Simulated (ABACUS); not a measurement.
# Sc: band-structure run

Sc (P6₃/mmc, 2 atoms in the cell), computed with Kohn-Sham DFT of a periodic cell, rSCAN, SG15 ONCV 1.2 PBE, no spin polarisation (ABACUS 3.10.1).

The structure derives from an entry of the Crystallography Open Database. It belongs to a series of runs on one base structure; here: bands on the converged density.

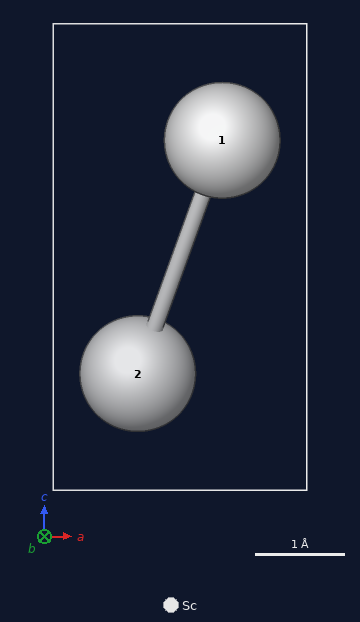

Figure 1. The structure as given in the input (ball-and-stick view of the cell of the calculation, along the b axis; atoms are numbered from 1 in the order of the input).

## Summary

```json
{"quantity": "outcome", "value": "converged"}
{"quantity": "space group (tolerance 0.01 Å)", "value": "P6₃/mmc (194)"}
{"quantity": "electrons treated", "value": "22"}
{"quantity": "Fermi energy of the self-consistent step", "value": "9.284 eV"}
{"quantity": "hardware", "value": "4 threads of Intel Xeon (Sapphire Rapids), 16 GiB of memory available, shared host"}
{"quantity": "wall time", "value": "79 s (CPU time 5.3 min)"}
{"quantity": "peak memory", "value": "0.56 GiB"}
```

## The input
```
INPUT_PARAMETERS
suffix              Sc
calculation         nscf
basis_type          pw
pseudo_dir          ./
symmetry            -1
dft_functional      MGGA_X_RSCAN+MGGA_C_RSCAN
ecutwfc             91.0
pseudo_rcut         10
nspin               1
nbands              21
ks_solver           dav
smearing_method     fd
smearing_sigma      0.00367493
scf_thr             1e-08
scf_nmax            100
mixing_type         broyden
mixing_beta         0.7
mixing_tau          1
init_chg            file
pw_diag_thr         1e-07
out_band            1
kpar                4
```

## File STRU
```
ATOMIC_SPECIES
Sc 44.9559 Sc_ONCV_PBE-1.2.upf

LATTICE_CONSTANT
1.8897261246

LATTICE_VECTORS
3.3090000000 0.0000000000 0.0000000000
-1.6545000000 2.8656780611 0.0000000000
0.0000000000 0.0000000000 5.2733000000

ATOMIC_POSITIONS
Direct

Sc
0.0
2
0.6666666667 0.3333333333 0.7500000000 1 1 1
0.3333333333 0.6666666667 0.2500000000 1 1 1
```

## File KPT
```
K_POINTS
12
Line
0.00000000 0.00000000 0.00000000 10 // G
0.50000000 0.00000000 0.00000000 10 // M
0.33333333 0.33333333 0.00000000 10 // K
0.00000000 0.00000000 0.00000000 10 // G
0.00000000 0.00000000 0.50000000 10 // A
0.50000000 0.00000000 0.50000000 10 // L
0.33333333 0.33333333 0.50000000 10 // H
0.00000000 0.00000000 0.50000000 1 // A
0.50000000 0.00000000 0.50000000 10 // L
0.50000000 0.00000000 0.00000000 1 // M
0.33333333 0.33333333 0.00000000 10 // K
0.33333333 0.33333333 0.50000000 1 // H
```

Command:
```bash
OMP_NUM_THREADS=1 mpirun -np 4 abacus > log
```

## The program's output
```
ABACUS v3.10.1

               Atomic-orbital Based Ab-initio Computation at UStc

 ------------------------------------------------------------------------------------

 READING GENERAL INFORMATION
                           global_out_dir = OUT.Sc/
                           global_in_card = INPUT
                               pseudo_dir = ./
                              orbital_dir =
                                    DSIZE = 4
                                    GSIZE = 1

 READING UNITCELL INFORMATION
                                    ntype = 1
                  lattice constant (Bohr) = 1.88973
              lattice constant (Angstrom) = 1

 READING ATOM TYPE 1
                               atom label = Sc
                      L=0, number of zeta = 1
                      L=1, number of zeta = 1
                      L=2, number of zeta = 1
             number of atom for this type = 2

                        TOTAL ATOM NUMBER = 2
DIRECT COORDINATES
    atom                   x                   y                   z     mag                  vx                  vy                  vz
taud_Sc1            0.6666666667        0.3333333333        0.7500000000  0.0000        0.0000000000        0.0000000000        0.0000000000
taud_Sc2            0.3333333333        0.6666666667        0.2500000000  0.0000        0.0000000000        0.0000000000        0.0000000000

                          Volume (Bohr^3) = 337.445
                             Volume (A^3) = 50.0042

 Lattice vectors: (Cartesian coordinate: in unit of a_0)
               +3.309                  +0                  +0
              -1.6545            +2.86568                  +0
                   +0                  +0             +5.2733
 Reciprocal vectors: (Cartesian coordinate: in unit of 2 pi/a_0)
            +0.302206           +0.174479                  -0
                   -0           +0.348958                  -0
                   +0                  -0           +0.189635
 The esolver type has been set to : ksdft_pw

                PAO radial cut off (Bohr) = 10

 Read in pseudopotential file is Sc_ONCV_PBE-1.2.upf
                     pseudopotential type = NC
          exchange-correlation functional = PBE
                 nonlocal core correction = 0
                        valence electrons = 11
                                     lmax = 2
                           number of zeta = 0
                     number of projectors = 6
                           L of projector = 0
                           L of projector = 0
                           L of projector = 1
                           L of projector = 1
                           L of projector = 2
                           L of projector = 2
 XC functional updated to : MGGA_X_RSCAN+MGGA_C_RSCAN
          exchange-correlation functional = MGGA_X_RSCAN+MGGA_C_RSCAN
     initial pseudo atomic orbital number = 0

 SETUP THE ELECTRONS NUMBER
            electron number of element Sc = 11
      total electron number of element Sc = 22
            AUTOSET number of electrons:  = 22
                           occupied bands = 11
                                   NBANDS = 21
                                   NLOCAL = 18

%%%%%%%%%%%%%%%%%%%%%%%%%%%%%%%%%%%%%%%%%%%%%%%%%%%%%%%%%%%%%%%%%%%%%%%%%%%%%%%%%%%%%%%%%%%%%%%%%%%%%%%%%%
 Warning: the number of valence electrons in pseudopotential > 3 for Sc: [Ar] 3d1 4s2
 Pseudopotentials with additional electrons can yield (more) accurate outcomes, but may be less efficient.
 If you're confident that your chosen pseudopotential is appropriate, you can safely ignore this warning.
%%%%%%%%%%%%%%%%%%%%%%%%%%%%%%%%%%%%%%%%%%%%%%%%%%%%%%%%%%%%%%%%%%%%%%%%%%%%%%%%%%%%%%%%%%%%%%%%%%%%%%%%%%

 SETUP THE PLANE WAVE BASIS
 energy cutoff for charge/potential (unit:Ry) = 364
            fft grid for charge/potential = [ 40, 40, 64 ]
                        fft grid division = [ 1, 1, 1 ]
        big fft grid for charge/potential = [ 40, 40, 64 ]
                                     nbxx = 102400
                                     nrxx = 102400

 SETUP PLANE WAVES FOR CHARGE/POTENTIAL
                    number of plane waves = 39499
                         number of sticks = 967

 PARALLEL PW FOR CHARGE/POTENTIAL
     PROC   COLUMNS(POT)             PW
        1            967          39499
 --------------- sum -------------------
        1            967          39499
                            number of |g| = 1854
                                  max |g| = 32.8908
                                  min |g| = 0

----------- Double Check Mixing Parameters Begin ------------
mixing_type: broyden
mixing_beta: 0.7
mixing_gg0: 1
mixing_gg0_min: 0.1
mixing_ndim: 8
----------- Double Check Mixing Parameters End ------------

 SETUP K-POINTS
                                    nspin = 1
                                   nkstot = 93
K-POINTS DIRECT COORDINATES
 KPOINTS    DIRECT_X    DIRECT_Y    DIRECT_Z  WEIGHT
       1  0.00000000  0.00000000  0.00000000  1.0000
       2  0.05000000  0.00000000  0.00000000  1.0000
       3  0.10000000  0.00000000  0.00000000  1.0000
       4  0.15000000  0.00000000  0.00000000  1.0000
       5  0.20000000  0.00000000  0.00000000  1.0000
       6  0.25000000  0.00000000  0.00000000  1.0000
       7  0.30000000  0.00000000  0.00000000  1.0000
       8  0.35000000  0.00000000  0.00000000  1.0000
       9  0.40000000  0.00000000  0.00000000  1.0000
      10  0.45000000  0.00000000  0.00000000  1.0000
      11  0.50000000  0.00000000  0.00000000  1.0000
      12  0.48333333  0.03333333  0.00000000  1.0000
      13  0.46666667  0.06666667  0.00000000  1.0000
      14  0.45000000  0.10000000  0.00000000  1.0000
      15  0.43333333  0.13333333  0.00000000  1.0000
      16  0.41666666  0.16666666  0.00000000  1.0000
      17  0.40000000  0.20000000  0.00000000  1.0000
      18  0.38333333  0.23333333  0.00000000  1.0000
      19  0.36666666  0.26666666  0.00000000  1.0000
      20  0.35000000  0.30000000  0.00000000  1.0000
      21  0.33333333  0.33333333  0.00000000  1.0000
      22  0.30000000  0.30000000  0.00000000  1.0000
      23  0.26666666  0.26666666  0.00000000  1.0000
      24  0.23333333  0.23333333  0.00000000  1.0000
      25  0.20000000  0.20000000  0.00000000  1.0000
      26  0.16666666  0.16666666  0.00000000  1.0000
      27  0.13333333  0.13333333  0.00000000  1.0000
      28  0.10000000  0.10000000  0.00000000  1.0000
      29  0.06666667  0.06666667  0.00000000  1.0000
      30  0.03333333  0.03333333  0.00000000  1.0000
[... 63 further k points ...]

           k-point number in this process = 24
       minimum distributed K point number = 23

[... K-POINTS CARTESIAN COORDINATES: 24 rows ...]

[... K-POINTS DIRECT COORDINATES: 24 rows ...]

 SETUP PLANE WAVES FOR WAVE FUNCTIONS
     energy cutoff for wavefunc (unit:Ry) = 91
              fft grid for wave functions = [ 40, 40, 64 ]
                    number of plane waves = 6003
                         number of sticks = 283

 PARALLEL PW FOR WAVE FUNCTIONS
     PROC   COLUMNS(POT)             PW
        1            283           6003
 --------------- sum -------------------
        1            283           6003

 SETUP NONLOCAL PSEUDOPOTENTIALS IN PLANE WAVE BASIS
 Sc non-local projectors:
 projector 1 L=0
 projector 2 L=0
 projector 3 L=1
 projector 4 L=1
 projector 5 L=2
 projector 6 L=2
      TOTAL NUMBER OF NONLOCAL PROJECTORS = 36

 Init Non-Local PseudoPotential table :
 Init Non-Local-Pseudopotential done.

                                     npwx = 4989

 -------------------------------------------
 NONSELF-CONSISTENT
 -------------------------------------------
                                 init_chg = file
 try to read charge from file
 Read in the charge density: OUT.Sc//Sc-CHARGE-DENSITY.restart
 try to read kinetic energy density from file
 Read in the kinetic energy density: OUT.Sc//Sc-TAU-DENSITY.restart

 PW ALGORITHM --------------- ION=   1  ELEC=   1--------------------------------

 k(1/93) Iter steps (avg)=13 threshold=1e-07

 k(2/93) Iter steps (avg)=13 threshold=1e-07
 k(3/93) Iter steps (avg)=13 threshold=1e-07
 k(4/93) Iter steps (avg)=13 threshold=1e-07
 k(5/93) Iter steps (avg)=14 threshold=1e-07
 k(6/93) Iter steps (avg)=15 threshold=1e-07
 k(7/93) Iter steps (avg)=16 threshold=1e-07
 k(8/93) Iter steps (avg)=16 threshold=1e-07
 k(9/93) Iter steps (avg)=18 threshold=1e-07
 k(10/93) Iter steps (avg)=27 threshold=1e-07
 k(11/93) Iter steps (avg)=16 threshold=1e-07
 k(12/93) Iter steps (avg)=19 threshold=1e-07
 k(13/93) Iter steps (avg)=17 threshold=1e-07
 k(14/93) Iter steps (avg)=18 threshold=1e-07
 k(15/93) Iter steps (avg)=20 threshold=1e-07
 k(16/93) Iter steps (avg)=15 threshold=1e-07
 k(17/93) Iter steps (avg)=15 threshold=1e-07
 k(18/93) Iter steps (avg)=14 threshold=1e-07
 k(19/93) Iter steps (avg)=13 threshold=1e-07
 k(20/93) Iter steps (avg)=14 threshold=1e-07
 k(21/93) Iter steps (avg)=13 threshold=1e-07
 k(22/93) Iter steps (avg)=15 threshold=1e-07
 k(23/93) Iter steps (avg)=15 threshold=1e-07
 k(24/93) Iter steps (avg)=18 threshold=1e-07
[... levels at 24 k points of this process ...]

 Density error is 0.00000000000
                          Error Threshold = 1.00000000000e-07
----------------------------------------------------------
     Energy           Rydberg                 eV
----------------------------------------------------------
 E_KohnSham     -183.9296795805      -2502.4916736086
 E_KS(sigma->0) -183.9285670790      -2502.4765372497
 E_Harris       -183.9296795805      -2502.4916736086
 E_band         -26.7076438517       -363.3761365378
 E_one_elec     -72.8810550780       -991.5976253123
 E_Hartree      39.2721943783        534.3256165088
 E_xc           -23.8430308036       -324.4010765191
 E_Ewald        -126.4755630742      -1720.7883155682
 E_entropy(-TS) -0.0022250029        -0.0302727178
 E_descf        0.0000000000         0.0000000000
 E_exx          0.0000000000         0.0000000000
 E_Fermi        0.6847460074         9.3164473839
----------------------------------------------------------

 charge density convergence is achieved
 final etot is -2502.4916736 eV
 EFERMI = 9.3164473839 eV

 STATE ENERGY(eV) AND OCCUPATIONS    NSPIN == 1
 1/24 kpoint (Cartesian) = 0.0000 0.0000 0.0000 (4963 pws)
       1       -42.5804      0.0215054
       2       -42.5195      0.0215054
       3       -20.2792      0.0215054
       4       -19.9370      0.0215054
       5       -19.9370      0.0215054
       6       -19.8805      0.0215054
       7       -19.8805      0.0215054
       8       -19.8775      0.0215054
       9        3.76555      0.0215054
      10        7.56369      0.0215054
      11        9.51425    0.000403888
      12        11.1574    2.19908e-18
      13        11.1574    2.19908e-18
      14        11.2949    1.40623e-19
      15        11.6054    2.82649e-22
      16        11.6054    2.82649e-22
      17        11.9945    1.17940e-25
      18        11.9945    1.17940e-25
      19        13.2770    8.54067e-37
      20        13.2770    8.54067e-37
      21        16.5694    2.16002e-65

 2/24 kpoint (Cartesian) = 0.015110 0.0087239 0.0000 (4989 pws)
       1       -42.5793      0.0215054
       2       -42.5190      0.0215054
       3       -20.2760      0.0215054
       4       -19.9436      0.0215054
       5       -19.9392      0.0215054
       6       -19.8873      0.0215054
       7       -19.8814      0.0215054
       8       -19.8788      0.0215054
       9        3.82293      0.0215054
      10        7.61308      0.0215054
      11        9.47977    0.000790076
      12        11.0160    3.71992e-17
      13        11.1990    9.57511e-19
      14        11.4017    1.66140e-20
      15        11.5662    6.18320e-22
      16        11.6431    1.32893e-22
      17        11.9395    3.53729e-25
      18        11.9570    2.49214e-25
      19        13.2974    5.67955e-37
      20        13.3804    1.08075e-37
      21        16.5617    2.52015e-65

 3/24 kpoint (Cartesian) = 0.030221 0.017448 0.0000 (4973 pws)
       1       -42.5759      0.0215054
       2       -42.5177      0.0215054
       3       -20.2667      0.0215054
       4       -19.9626      0.0215054
       5       -19.9455      0.0215054
       6       -19.9071      0.0215054
       7       -19.8841      0.0215054
       8       -19.8827      0.0215054
       9        3.99324      0.0215054
      10        7.75627      0.0215054
      11        9.38564     0.00430964
      12        10.7777    4.36364e-15
      13        11.3223    8.12580e-20
      14        11.4346    8.59848e-21
      15        11.5702    5.71013e-22
      16        11.7544    1.43499e-23
      17        11.8023    5.50851e-24
      18        11.8557    1.89220e-24
      19        13.3496    1.99988e-37
      20        13.6564    4.32826e-40
      21        16.5382    4.02987e-65

 4/24 kpoint (Cartesian) = 0.045331 0.026172 0.0000 (4947 pws)
       1       -42.5707      0.0215054
       2       -42.5157      0.0215054
       3       -20.2516      0.0215054
       4       -19.9924      0.0215054
       5       -19.9550      0.0215054
       6       -19.9375      0.0215054
       7       -19.8892      0.0215054
       8       -19.8884      0.0215054
       9        4.27092      0.0215054
      10        7.97692      0.0215054
      11        9.25382      0.0167253
      12        10.4933    1.29090e-12
      13        11.2747    2.10606e-19
      14        11.5231    1.46467e-21
      15        11.6226    2.00245e-22
      16        11.7138    3.23222e-23
      17        11.7391    1.94953e-23
      18        11.9334    4.00194e-25
      19        13.4155    5.35565e-38
      20        14.0502    1.64190e-43
      21        16.4989    8.84530e-65

 5/24 kpoint (Cartesian) = 0.060441 0.034896 0.0000 (4961 pws)
       1       -42.5639      0.0215054
       2       -42.5133      0.0215054
       3       -20.2317      0.0215054
       4       -20.0302      0.0215054
       5       -19.9751      0.0215054
       6       -19.9668      0.0215054
       7       -19.8984      0.0215054
       8       -19.8942      0.0215054
       9        4.64655      0.0215054
      10        8.24311      0.0215054
      11        9.10816      0.0211768
      12        10.1850    6.14861e-10
      13        11.1008    6.81513e-18
      14        11.4243    1.05729e-20
      15        11.5542    7.86027e-22
      16        11.7936    6.54550e-24
      17        11.9448    3.18329e-25
      18        12.1698    3.53686e-27
      19        13.4802    1.46768e-38
      20        14.5236    1.27042e-47
      21        16.4457    2.56422e-64

 6/24 kpoint (Cartesian) = 0.075552 0.043620 0.0000 (4954 pws)
       1       -42.5561      0.0215054
       2       -42.5108      0.0215054
       3       -20.2080      0.0215054
       4       -20.0725      0.0215054
       5       -20.0159      0.0215054
       6       -19.9795      0.0215054
       7       -19.9102      0.0215054
       8       -19.9008      0.0215054
       9        5.10644      0.0215054
      10        8.50100      0.0215054
      11        8.96759      0.0214853
      12        9.87631    2.94887e-07
      13        10.9691    9.50636e-17
      14        11.2231    5.90714e-19
      15        11.3949    1.90319e-20
      16        12.1216    9.28145e-27
      17        12.1907    2.32966e-27
      18        12.4485    1.34131e-29
      19        13.5356    4.84199e-39
      20        15.0499    3.40844e-52
      21        16.3819    9.17790e-64

[... levels at 18 further k points ...]

 --------------------------------------------
 !FINAL_ETOT_IS -2502.491673608605 eV
 --------------------------------------------

 Output bands in file: OUT.Sc/BANDS_1.dat
```
